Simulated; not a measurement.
# Ti2FeS4: structure and electronic properties, part 3 of 4

Aim: for Ti2FeS4, find the equilibrium cell and compute bands, density of states and charges.

DFT PBE, scalar-relativistic, plane waves, PAW.

## 4. The relaxation

The COD entry's cell or inner coordinates are ideal or old and differ from later refinements, so a difference from it is no clean test against experiment.

Contents of input.yaml:

```yaml
crystal:
  lattice:
    - [6.4533306362, -1.6817528833, -0.1114319119]
    - [6.4533306362, 1.6817528833, -0.1114319119]
    - [-2.6504773621, 0.0, 5.2697445208]
  atoms:
    - { symbol: Ti, position: [0.2554101404, 0.2554101404, 0.2658355803], spin: -0.13 }
    - { symbol: Ti, position: [0.7445898596, 0.7445898596, 0.7341644197], spin: -0.13 }
    - { symbol: Fe, position: [0.0, 0.0, 0.0], spin: 2.47 }
    - { symbol: S, position: [0.3765496579, 0.3765496579, 0.0430596587] }
    - { symbol: S, position: [0.6234503421, 0.6234503421, 0.9569403413] }
    - { symbol: S, position: [0.8817637309, 0.8817637309, 0.5570382124] }
    - { symbol: S, position: [0.1182362691, 0.1182362691, 0.4429617876] }
basis:
  ecutwfc: 420
kpoints:
  mp_grid: { grid: [12, 12, 8] }
hamiltonian:
  xc: pbe
scf:
  occupations: { method: gaussian, width: 0.1 }
output:
  forces: true
  stress: true
  eigenvalues: true
  populations: true
  write_density: true
  write_potential: true
  elf: true
  volumetric_format: npy
magnetization:
  spin_polarized: true
relax:
  adjacent_minimum: "off"
  f_tol: 0.005
  max_steps: 80
  cell: { stress_tol: 0.05 }
```

Command:

```sh
dft run input.yaml --threads 2 --pin off --max-ram 5120MiB --backend cpu --events-out ev --progress --plain --runs-dir out
```

The program printed:

```text
Warning: RAYON_NUM_THREADS=2 ignored (pool sized by the plan → 2); use --threads N
Engine: dft, aarch64-unknown-linux-gnu
Pseudopotentials: kind: paw
Pseudopotential: Ti, paw, valence charge 12, recommended cutoff 420 eV (normal), Ti.paw
Pseudopotential: Fe, paw, valence charge 16, recommended cutoff 420 eV (normal), Fe.paw
Pseudopotential: S, paw, valence charge 6, recommended cutoff 420 eV (normal), S.paw
Functional definition: PBE
  parameter kappa = 0.804
  parameter beta = 0.06672455060314922
  exchange = pbe_x(kappa = kappa, mu = beta*pi^2/3)
  correlation = pbe_c(beta = beta)
Crystal: 7 atoms, lattice volume = 113.391 Å³
Basis set: ecut = 420 eV, 2233 PW (Γ), exchange–correlation on 90×90×80 points (8 copies of the dense FFT grid, shifted against one another)
Bands: 41, of which v1, the nominal top of the filled ones, is band 32 counted from 1 (31 counted from 0)
Symmetry: 4 space group operations
Space group: C2/m (ITA 12), of the structure as read, at distance tolerance 4.8e-5 Å
Magnetic group: BNS 12.58 (UNI 65), of the structure as read, at distance tolerance 4.8e-5 Å
k-points: 320 of 1152
Non-local potential: Ti, projectors of the file, l = 0: 3, l = 1: 2, l = 2: 3, l = 3: 1
Non-local potential: Fe, projectors of the file, l = 0: 3, l = 1: 2, l = 2: 3, l = 3: 1
Non-local potential: S, projectors of the file, l = 0: 2, l = 1: 2, l = 2: 2
PAW form: soft (Blöchl's): semilocal exchange-correlation on the pseudo side does not see the compensation charge
PAW one-centre angular grid: Ti, 590 points (default); XC on 64 Gauss nodes
PAW one-centre angular grid: Fe, 590 points (default); XC on 64 Gauss nodes
PAW one-centre angular grid: S, 110 points (default); XC on 64 Gauss nodes
Initial density: superposition of atomic densities (chi_scale 0.1, normalization cell, long waves kept (reshape's long-wave potential 0.07 eV rms))
Starting moments: Σ|m| = 2.73 μB on 3 of 7 sites
Initial wavefunctions: pseudopotential atomic-orbital guess
Functional: x = pbe(κ = 0.804, μ = 0.2195149727645171), c = pbe(β = 0.06672455060314922)
SCF iter   1: F=—  HF=-13096.170065 eV  |F-HF|=—  |Δ(HF+E_count)|=         —  Δρ=4.30e-2 (↑3.35e-2 ↓4.30e-2)  dr2=1.80e1  dr2_m=1.47e-1  M=2.256 μB ∫|m|=3.055 μB  β_m=0.30  ethr=3.10e-3  ⟨swp⟩=6.4  Hψ=101516  notcnv=0
Mixer restart at iter 1: flushing history
preconditioner: auto → Kerker (q_TF=auto, 2.480 Å⁻¹)  [metal: Δε(μ)=0.001 eV  Ē_g=7.062 eV  σ=0.100 eV  W_gap=0.00  n_scr=34 (ndim 8)  ℏωp=22.1 eV  f_vac=0.000  D(μ)=6.53/eV (n_scr^D=62)]
spin=Collinear: Kerker preconditioning applied to the charge; magnetization (m = ρ↑ − ρ↓) channel mixes plain (no charge-response kernel on spin).
SCF iter   2: F=—  HF=-13096.391856 eV  |F-HF|=—  |Δ(HF+E_count)|=   2.22e-1  Δρ=2.44e-2 (↑2.36e-2 ↓2.44e-2)  dr2=8.02e0  dr2_m=1.62e-1  M=2.340 μB ∫|m|=3.164 μB  β_m=0.47  ethr=3.10e-3  ⟨swp⟩=3.5  Hψ=50245  notcnv=0  defer=1318
SCF iter   3: F=—  HF=-13096.269252 eV  |F-HF|=—  |Δ(HF+E_count)|=   1.23e-1  Δρ=1.22e-2 (↑9.38e-3 ↓1.22e-2)  dr2=1.79e0  dr2_m=1.17e-2  M=2.325 μB ∫|m|=3.298 μB  β_m=0.50  ethr=3.10e-3  ⟨swp⟩=3.0  Hψ=48411  notcnv=0  defer=1316
SCF iter   4: F=—  HF=-13095.905376 eV  |F-HF|=—  |Δ(HF+E_count)|=   3.64e-1  Δρ=1.05e-2 (↑8.15e-3 ↓1.05e-2)  dr2=5.15e-1  dr2_m=9.37e-3  M=2.297 μB ∫|m|=3.346 μB  β_m=0.60  ethr=2.80e-3  ⟨swp⟩=2.4  Hψ=41214  notcnv=0  defer=1293
SCF iter   5: F=—  HF=-13096.056353 eV  |F-HF|=—  |Δ(HF+E_count)|=   1.51e-1  Δρ=5.96e-3 (↑3.38e-3 ↓5.96e-3)  dr2=1.44e-1  dr2_m=9.81e-3  M=2.238 μB ∫|m|=3.287 μB  β_m=0.80  ethr=8.04e-4  ⟨swp⟩=2.7  Hψ=39577  notcnv=0  defer=1296
SCF iter   6: F=—  HF=-13096.048087 eV  |F-HF|=—  |Δ(HF+E_count)|=         —  Δρ=8.01e-3 (↑8.01e-3 ↓1.69e-3)  dr2=9.65e-2  dr2_m=1.47e-2  M=2.152 μB ∫|m|=3.070 μB  β_m=0.80  ethr=2.26e-4  ⟨swp⟩=3.2  Hψ=52637  notcnv=0  defer=1327
Mixer restart at iter 6: flushing history
SCF iter   7: F=—  HF=-13096.075111 eV  |F-HF|=—  |Δ(HF+E_count)|=   2.70e-2  Δρ=4.28e-3 (↑4.28e-3 ↓3.48e-3)  dr2=4.76e-2  dr2_m=3.61e-4  M=2.171 μB ∫|m|=3.078 μB  β_m=0.67  ethr=1.51e-4  ⟨swp⟩=2.4  Hψ=52525  notcnv=0  defer=1324
SCF iter   8: F=—  HF=-13096.066659 eV  |F-HF|=—  |Δ(HF+E_count)|=   8.45e-3  Δρ=2.93e-3 (↑2.93e-3 ↓1.18e-3)  dr2=2.02e-2  dr2_m=9.70e-4  M=2.161 μB ∫|m|=3.058 μB  β_m=0.60  ethr=7.44e-5  ⟨swp⟩=2.0  Hψ=54843  notcnv=0  defer=1293
SCF iter   9: F=—  HF=-13096.066172 eV  |F-HF|=—  |Δ(HF+E_count)|=   4.87e-4  Δρ=9.60e-4 (↑9.60e-4 ↓3.63e-4)  dr2=2.95e-3  dr2_m=2.56e-4  M=2.163 μB ∫|m|=3.051 μB  β_m=0.72  ethr=3.16e-5  ⟨swp⟩=2.0  Hψ=33329  notcnv=0  defer=1294
SCF iter  10: F=—  HF=-13096.066152 eV  |F-HF|=—  |Δ(HF+E_count)|=   2.02e-5  Δρ=6.03e-4 (↑1.87e-4 ↓6.03e-4)  dr2=1.12e-3  dr2_m=6.96e-5  M=2.163 μB ∫|m|=3.038 μB  β_m=0.86  ethr=4.60e-6  ⟨swp⟩=2.1  Hψ=32993  notcnv=0  defer=1294
SCF iter  11: F=—  HF=-13096.066282 eV  |F-HF|=—  |Δ(HF+E_count)|=   1.30e-4  Δρ=3.01e-4 (↑2.00e-4 ↓3.01e-4)  dr2=3.95e-4  dr2_m=7.87e-6  M=2.161 μB ∫|m|=3.027 μB  β_m=0.84  ethr=1.75e-6  ⟨swp⟩=2.1  Hψ=35571  notcnv=0  defer=1294
SCF iter  12: F=—  HF=-13096.066274 eV  |F-HF|=—  |Δ(HF+E_count)|=   7.68e-6  Δρ=1.03e-4 (↑4.63e-5 ↓1.03e-4)  dr2=3.42e-5  dr2_m=2.35e-6  M=2.161 μB ∫|m|=3.025 μB  β_m=0.92  ethr=6.17e-7  ⟨swp⟩=2.0  Hψ=34596  notcnv=0  defer=1294
SCF iter  13: F=—  HF=-13096.066327 eV  |F-HF|=—  |Δ(HF+E_count)|=   5.30e-5  Δρ=5.95e-5 (↑1.36e-5 ↓5.95e-5)  dr2=7.02e-6  dr2_m=9.66e-7  M=2.162 μB ∫|m|=3.027 μB  β_m=0.95  ethr=5.34e-8  ⟨swp⟩=2.0  Hψ=36133  notcnv=0  defer=1294
SCF iter  14: F=—  HF=-13096.066329 eV  |F-HF|=—  |Δ(HF+E_count)|=   1.82e-6  Δρ=1.83e-5 (↑1.14e-5 ↓1.83e-5)  dr2=7.70e-7  dr2_m=1.43e-7  M=2.162 μB ∫|m|=3.028 μB  β_m=0.98  ethr=1.10e-8  ⟨swp⟩=2.0  Hψ=35525  notcnv=0  defer=1294
SCF iter  15: F=—  HF=-13096.066329 eV  |F-HF|=—  |Δ(HF+E_count)|=   7.57e-8  Δρ=2.82e-6 (↑2.82e-6 ↓2.17e-6)  dr2=2.96e-8  dr2_m=5.33e-10  M=2.163 μB ∫|m|=3.028 μB  β_m=0.95  ethr=1.20e-9  ⟨swp⟩=2.1  Hψ=37803  notcnv=0  defer=1294
SCF iter  16: F=-13096.066329 eV  HF=-13096.066329 eV  |F-HF|=2.39e-8  |Δ(HF+E_count)|=   9.62e-9  Δρ=2.45e-6 (↑1.45e-6 ↓2.45e-6)  dr2=2.61e-8  dr2_m=1.19e-9  M=2.163 μB ∫|m|=3.028 μB  ethr=4.62e-11  ⟨swp⟩=12.3  Hψ=163134  notcnv=0
SCF 1 converged in 16 iterations: F = -13096.066329 eV  dr2 = 2.61e-8
relax step   1: F+E_penalty+E_count = -13096.06632927 eV  Δ(F+E_penalty+E_count) = +0.000e0 eV  max|allowed force component| = 1.544e-2 eV/Å  Δτ_max = 0.0000 Å  P = +0.052 GPa  Ω = 113.391 Å³  (16 SCF iters, dr2 threshold 1.00e-7 eV, accepted)
[... 18 lines left out ...]
relax step   2: F+E_penalty+E_count = -13096.06645342 eV  Δ(F+E_penalty+E_count) = -1.241e-4 eV  max|allowed force component| = 1.416e-2 eV/Å  Δτ_max = 0.0024 Å  P = +0.022 GPa  Ω = 113.443 Å³  energy of the carried Pulay correction = -6.580e-6 eV  (9 SCF iters, dr2 threshold 8.53e-8 eV, accepted)
[... 14 lines left out ...]
relax step   3: F+E_penalty+E_count = -13096.06648006 eV  Δ(F+E_penalty+E_count) = -2.664e-5 eV  max|allowed force component| = 6.375e-3 eV/Å  Δτ_max = 0.0010 Å  P = +0.016 GPa  Ω = 113.466 Å³  energy of the carried Pulay correction = -9.498e-6 eV  (9 SCF iters, dr2 threshold 1.25e-8 eV, accepted)
[... 15 lines left out ...]
relax step   4: F+E_penalty+E_count = -13096.06648424 eV  Δ(F+E_penalty+E_count) = -4.180e-6 eV  max|allowed force component| = 7.264e-4 eV/Å  Δτ_max = 0.0007 Å  P = -0.002 GPa  Ω = 113.495 Å³  energy of the carried Pulay correction = -1.322e-5 eV  (10 SCF iters, dr2 threshold 2.54e-9 eV, accepted)
[... 10 lines left out ...]
relax step   5: F+E_penalty+E_count = -13096.06649741 eV  Δ(F+E_penalty+E_count) = -1.317e-5 eV  max|allowed force component| = 7.265e-4 eV/Å  Δτ_max = 0.0000 Å  P = -0.002 GPa  Ω = 113.495 Å³  stress off target by 3.07e-3 GPa  SCF on the basis re-selected at this cell (its energy is not comparable with the rows above)  (5 SCF iters)
basis re-selected at this cell: Δ(F+E_penalty+E_count) = -1.317e-5 eV, ΔP = +0.000 GPa vs the last step (what re-selecting the basis moved, of the pressure what is left beyond the Pulay correction that the steps carried, after the strain that the cell walked since its last selection, with what the two solves' SCF thresholds leave and, on support functions, any second-order correction that the steps lacked; it is no measure of the basis error at this ecutwfc). This SCF's stress stands 3.07e-3 GPa from its target on what of the cell is left free (relax.cell.stress_tol is 5.00e-2 GPa) and its largest allowed force component is 7.27e-4 eV/Å (relax.f_tol is 5.00e-3 eV/Å): within both
SCF converged after 5 iterations
Magnetization: 2.1687 μB (33.0843 up, 30.9157 down)
Absolute magnetization: 3.0509 μB (∫|ρ↑−ρ↓|, with the PAW one-centre terms)
Spin contamination: 0.4144 ħ² per cell (⟨S²⟩ above its minimum at these occupations)
Per-site moments (μB) at R_I (Å): [(-0.12621865777485763, 0.9962704780093098), (-0.12621865777485777, 0.9962704780093103), (2.270395628485904, 0.9641759614341272), (0.0416613710890789, 0.9944308109995298), (0.04166137108907874, 0.9944308109995295), (0.021735915312319797, 0.9641759614341278), (0.021735915312319602, 0.9641759614341272)]
Free energy (F): -13096.066497 eV
Harris-Foulkes:  -13096.066497 eV  (|F-HF|=1.82e-11)
Internal energy: -13096.047412 eV  (E = F + TS)
E sigma→0 (E₀):  -13096.056955 eV
Entropy (-TS):   -0.019085 eV (-2.726 meV/atom)
Fermi energy:    11.063466 eV
--- Per-component energies (eV) ---
  E_band       = -636.887928
  E_kinetic    = 1326.969239
  E_local      = -5702.383529  (includes V_loc(G=0)·N_el)
  E_nonlocal   = 350.785709
  E_hartree    = 2399.624427
  E_xc         = -704.144118
  E_vxc        = -749.584001  (∫ρ·V_xc dr)
  E_paw        = -5864.014258  (= ΣΔE_a)
  E_vpaw       = -661.925534  (= ΣTr[D̂ρ^β])
  E_aug_tail   = 0.001129  (compensation charges beyond the density's cutoff)
  E_ewald      = -4902.886010
  E_smearing   = -0.019085  (= −TS)
  E_closure    = 0.000000  (closes the sum)
  Σ components = -13096.066497   (vs F -13096.066497, Δ=0.00e0)
--- Forces (eV/Å), atoms counted from 1 ---
  atom   1  Ti    -0.00037668     0.00000000     0.00028743
  atom   2  Ti     0.00037668    -0.00000000    -0.00028743
  atom   3  Fe    -0.00000000     0.00000000     0.00000000
  atom   4  S     -0.00003102    -0.00000000    -0.00039338
  atom   5  S      0.00003102     0.00000000     0.00039338
  atom   6  S     -0.00072654    -0.00000000    -0.00028587
  atom   7  S      0.00072654     0.00000000     0.00028587
  max |Σ_I F_I| component: 5.42e-20 eV/Å
--- Stress (GPa, compression-positive) ---
       -0.002572       0.000000       0.001367
        0.000000      -0.003042      -0.000000
        0.001367      -0.000000       0.000702
  P = ⅓ Tr σ = -0.0016 GPa (-0.016 kbar)
--- Band table (eV; the first three rows and the last of 640) ---
  k-point 0 ↑: bands = ["-77.2156", "-46.4148", "-46.4010", "-43.4425", "-43.2807", "-43.1515", "-22.8124", "-22.6859", "-22.6731", "-22.6534", "-22.6183", "-22.5925", "-3.9559", "-2.3487", "-2.0750", "-1.8827", "3.8566", "4.6639", "5.1272", "6.4829", "6.7241", "7.0030", "7.5205", "7.9918", "8.1705", "8.3924", "9.0552", "9.3016", "9.7325", "9.9931", "10.1406", "10.3942", "10.4629", "10.5766", "11.6542", "11.7593", "12.0384", "12.6111", "13.0119", "13.6582", "14.1242"]
[... 3 lines left out ...]
--- Relaxed structure (4 steps of the walk, 4 accepted, 1 SCFs on fresh bases) ---
  F+E_penalty+E_count = -13096.06649741 eV   max|allowed force component| = 7.265e-4 eV/Å   (the final SCF, on the basis selected at the relaxed cell)
  cell:  # Å, volume = 113.4948 Å³
    - [6.459088938409566, -1.6801075681000397, -0.109053271465433]
    - [6.459088938409566, 1.6801075681000397, -0.109053271465433]
    - [-2.6508267850222236, 1.0163916457018571e-19, 5.27398460424236]
  atoms:
    - { symbol: Ti, position: [0.25554726066822786, 0.25554726066822786, 0.265738358113721] }
    - { symbol: Ti, position: [0.7444527393317721, 0.7444527393317721, 0.7342616418862791] }
    - { symbol: Fe, position: [4.168471869463878e-21, 4.168471869463864e-21, 6.054602150531794e-21] }
    - { symbol: S, position: [0.37646619547216087, 0.37646619547216087, 0.043090363518512774] }
    - { symbol: S, position: [0.6235338045278391, 0.6235338045278391, 0.9569096364814873] }
    - { symbol: S, position: [0.881633442254473, 0.881633442254473, 0.5570496895816628] }
    - { symbol: S, position: [0.11836655774552679, 0.11836655774552679, 0.44295031041833705] }
--- Löwdin populations: 7 sites ---
  site symbol       q [e]    m [muB]
     0     Ti     11.3776    -0.1819
     1     Ti     11.3776    -0.1819
     2     Fe     15.3910     2.3220
     3      S      6.3609     0.0740
     4      S      6.3609     0.0740
     5      S      6.3096     0.0436
     6      S      6.3096     0.0436
  spilling = 0.008013 (of n_electrons = 64.000000)
```

Run time: 11 min. Hardware: 2 threads of Arm Neoverse V1, shared host; peak memory 2 GiB.

The steps of the relaxation:

| step | E - E(step 1) (eV/cell) | largest force component (eV/Å) | pressure (GPa) | volume (Å³) |
| --- | --- | --- | --- | --- |
| 1 | 0.0000 | 0.0154 | 0.05 | 113.39 |
| 2 | -0.0001 | 0.0142 | 0.02 | 113.44 |
| 3 | -0.0002 | 0.0064 | 0.02 | 113.47 |
| 4 | -0.0002 | 0.0007 | 0.00 | 113.49 |
| 5 | -0.0002 | 0.0007 | 0.00 | 113.49 |

Step 1 is the start. Step 5 repeats the geometry before it on a plane-wave basis chosen anew for that cell, so its energy need not be comparable with the rows above.

Lengths and angles in the start's conventional setting:

|  | before | after | change |
| --- | --- | --- | --- |
| a (Å) | 12.817 | 12.834 | +0.1 % |
| b (Å) | 3.364 | 3.360 | -0.1 % |
| c (Å) | 5.899 | 5.903 | +0.1 % |
| β (°) | 116.90 | 116.91 | 0.0 % |
| volume (Å³/atom) | 16.20 | 16.21 | +0.1 % |
| shortest distance (Å) | 2.335 | 2.337 | +0.1 % |
| space group (0.01 Å) | C2/m | C2/m | same |

The run keeps the 4 symmetry operations of the start, so it could not have lowered the symmetry.

By site:

```csv
atom,moment in the atom's sphere (μB),Löwdin electrons
Ti1,-0.13,11.38
Ti2,-0.13,11.38
Fe3,2.27,15.39
S4,0.04,6.36
S5,0.04,6.36
S6,0.02,6.31
S7,0.02,6.31
```

The Löwdin counts miss 0.51 of the 64 electrons, which the atomic orbitals do not span, so they are no charges.

Axes a, b and c in the maps are those of this run's conventional cell (a, b, c = 12.834, 3.360, 5.903 Å).

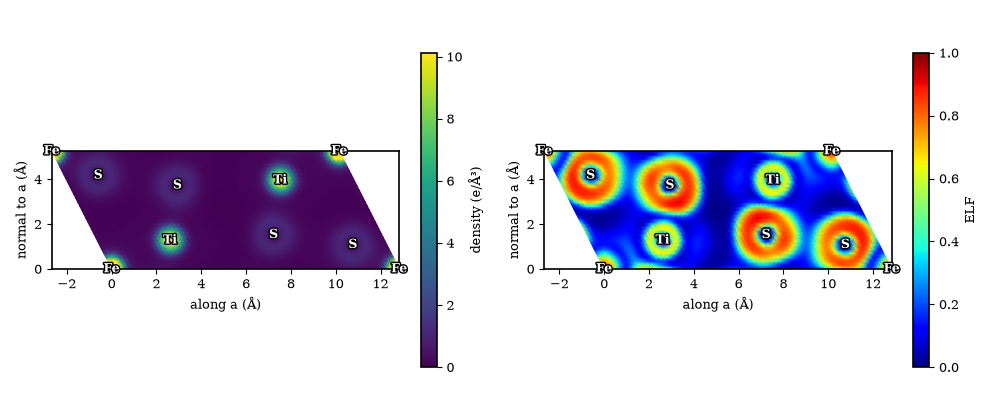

Density (left) and ELF (right) in a lattice plane of the grid's cell (edges 12.83 and 5.90 Å, at 0.000 of the third edge), which holds Ti and Fe and S. Only atoms in the plane are labelled; the density scale stops at 10.12 e/Å³. Both are smooth fields of the valence electrons: close to the nuclei they are not physical.

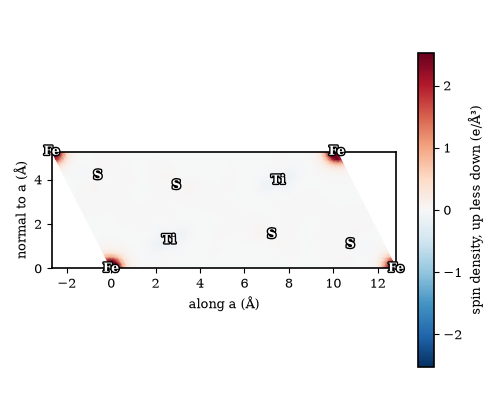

Spin density in a lattice plane of the grid's cell (edges 12.83 and 5.90 Å, at 0.000 of the third edge), which holds Ti and Fe and S.

The highest ELF values outside the cores: 0.91 beside S, off the lines to its neighbours, 0.9 Å from S; 0.86 on the S–Ti line, 0.9 Å from S; 0.83 in the shell around S, 0.8 Å from S.

[end of part 3 of 4]
